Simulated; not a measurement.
# Cd_B in BP: formation energy and charge states

Cd on a B site (Cd_B) in BP (F4̄3m), in a supercell of 54 atoms. The energies are r²SCAN results of an electronic-structure code. Formation energies are given with chemical potentials of the pure elements. For B that is the B-rich limit. Other conditions shift all charge states alike, by an amount that depends on the compounds of Cd too. The solid line is the lowest formation energy, dotted lines continue each charge state, and the slope is the charge.

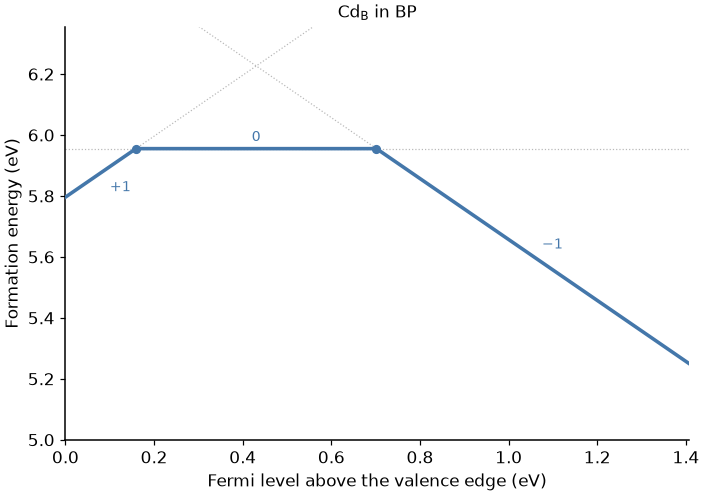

As the Fermi level rises through the gap, the lowest state goes +1 → 0 → −1. The transition levels are ε(+1/0) = 0.16 eV and ε(0/−1) = 0.70 eV above the valence edge. ε(+1/0) lies so close to a band edge that a cell of 54 atoms can't tell it from a shallow level.

Charge states from +1 to −1 were run. Charged states carry corrections for the periodic images and the potential's zero, of up to 0.59 eV. The gap is 1.41 eV in r²SCAN, as a rule still less than the measured one. Cd is taken from the pure element. If one of its compounds is more stable under these conditions, the defect costs more, by the same amount in every charge state.

Values given without a source come from calculations.

Wall times in the study that this comes from, which may hold more runs than are used here, all on 4 threads of Arm Neoverse V1, shared host:

| run | level | formula | atoms | charge | k-mesh | cutoff | runs | wall time |
| --- | --- | --- | --- | --- | --- | --- | --- | --- |
| relaxation of atoms | r2SCAN | CdB26P27 | 54 | -1 | 2×2×2 | 500 eV | 1 | 2.9 min |
| relaxation of atoms | r2SCAN, spin-polarised | CdB26P27 | 54 | 0 | 2×2×2 | 500 eV | 1 | 10 min |
| relaxation of atoms | r2SCAN | CdB26P27 | 54 | +1 | 2×2×2 | 500 eV | 1 | 4.2 min |
| relaxation of atoms | r2SCAN, spin-polarised | CdB26P27 | 54 | +1 | 2×2×2 | 500 eV | 1 | 6.4 min |
| relaxation of atoms | r2SCAN | BP | 2 | 0 | 6×6×6 | 500 eV | 1 | 1.3 s |
| SCF, from a saved state | r2SCAN | CdB26P27 | 54 | -1 | 2×2×2 | 500 eV | 1 | 30 s |
| SCF, from a saved state | r2SCAN, spin-polarised | CdB26P27 | 54 | 0 | 2×2×2 | 500 eV | 3 | 2.1 to 32 min each |
| SCF and fields at the nuclei, from a saved state | r2SCAN, spin-polarised | CdB26P27 | 54 | 0 | 2×2×2 | 500 eV | 1 | 60 s |
| SCF, from a saved state | r2SCAN | CdB26P27 | 54 | +1 | 2×2×2 | 500 eV | 1 | 29 s |
| SCF and fields at the nuclei, from a saved state | r2SCAN, spin-polarised | CdB26P27 | 54 | +1 | 2×2×2 | 500 eV | 1 | 58 s |
| SCF and bands | r2SCAN | BP | 2 | 0 | 6×6×6 | 500 eV | 1 | 2.2 s |
| place-levels (post-processing) | r2SCAN | CdB26P27 | 54 | 0 | – | – | 1 | 0.51 s |

Each time is that of one step. Some steps read the files of earlier runs, which need not all be listed here.
